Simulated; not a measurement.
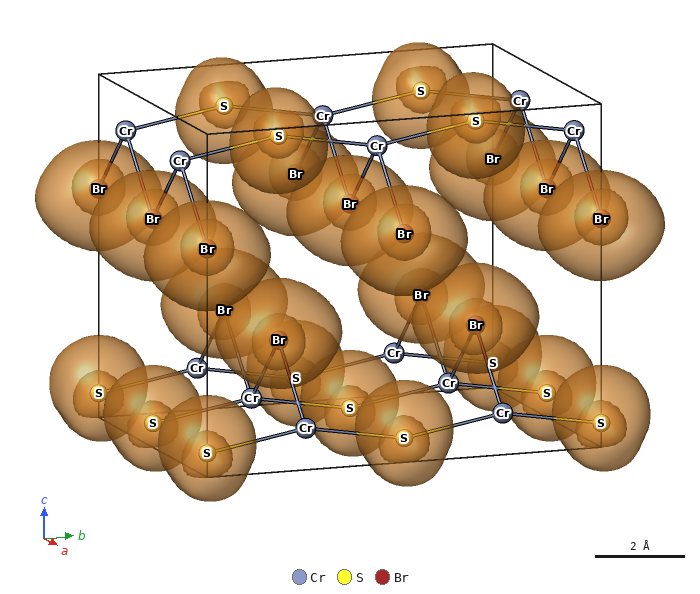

CrSBr. Isosurface of the ELF at 0.7 (orange), seen slightly off an axis. Core shells and regions of very low density are left out. Sticks mark near contacts.

Space group Pmmn; a structure from a database of computed crystals, not necessarily the ambient phase; not relaxed (largest force 1.0 eV/Å); computed pressure about 5 GPa in this cell; Hubbard U of 3 eV on Cr d only; spin-polarised.

These are results of DFT PBEsol+U, scalar-relativistic, plane waves, PAW, not measurements.

In a PAW calculation such maps are meaningful between the atoms, not at the nuclei.

**Describe the localisation domains.**

The surface consists of eight regions wrapped around Br (the valence shell of each) and eight regions wrapped around S (the valence shell of each), counted in one cell of 24 atoms. Regions shared between cells count once. Profiles from the grid: Cr–S (2.32 Å): the ELF peaks at about 0.90 in the valence shell of S, 0.8 Å from its nucleus, and is about 0.60 at the midpoint. Cr–Br (2.43 Å): the ELF is about 0.55 at the midpoint.

The PBEsol+U single point behind this (24 atoms in its input) needed 2.7 min of wall time on 4 threads of Arm Neoverse N1, with a peak memory of 2.9 GiB. Command: `dft run input.yaml --threads 4 --pin off --max-ram 9216MiB --backend cpu --events-out ev --progress --plain --runs-dir out`. The host was shared, so the time is rough. The program was a development build.
